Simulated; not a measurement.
# Au: thermal expansion from first principles

Gold (Au, space group Fm3̄m, No. 225); a = 4.048 Å. Computed with LDA phonons from the program in the quasi-harmonic approximation.

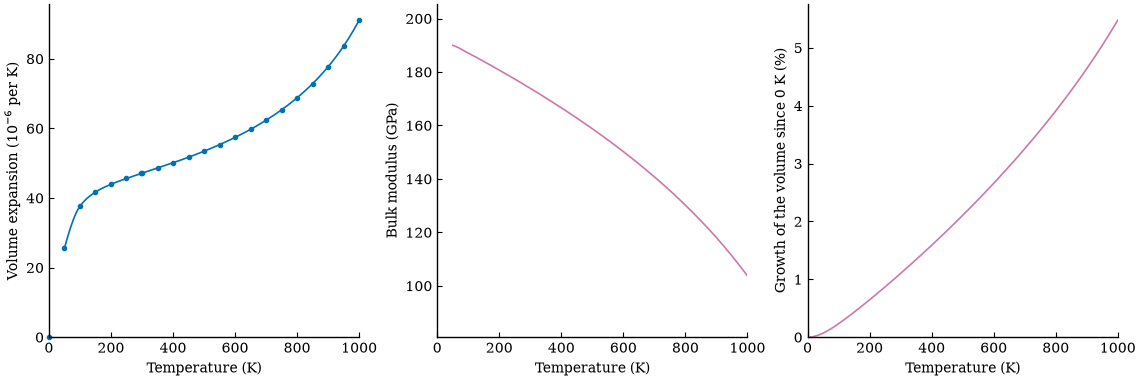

At 300 K the volume grows by 47.1 × 10⁻⁶ per kelvin, which is 15.7 × 10⁻⁶ for a length. The bulk modulus falls from 191 GPa near 0 K to 104 GPa at 1000 K. From 0 to 1000 K the volume grows by 5.48 % in all. These are quasi-harmonic values: phonons at several volumes, no other anharmonic effects.

Run time: 18 min on 8 threads of Arm Neoverse V1, shared host (DFPT phonons and thermal expansion, LDA, Au, 1 atom, k-mesh 20×20×20, cutoff 487.2 eV, q-mesh 4×4×4).
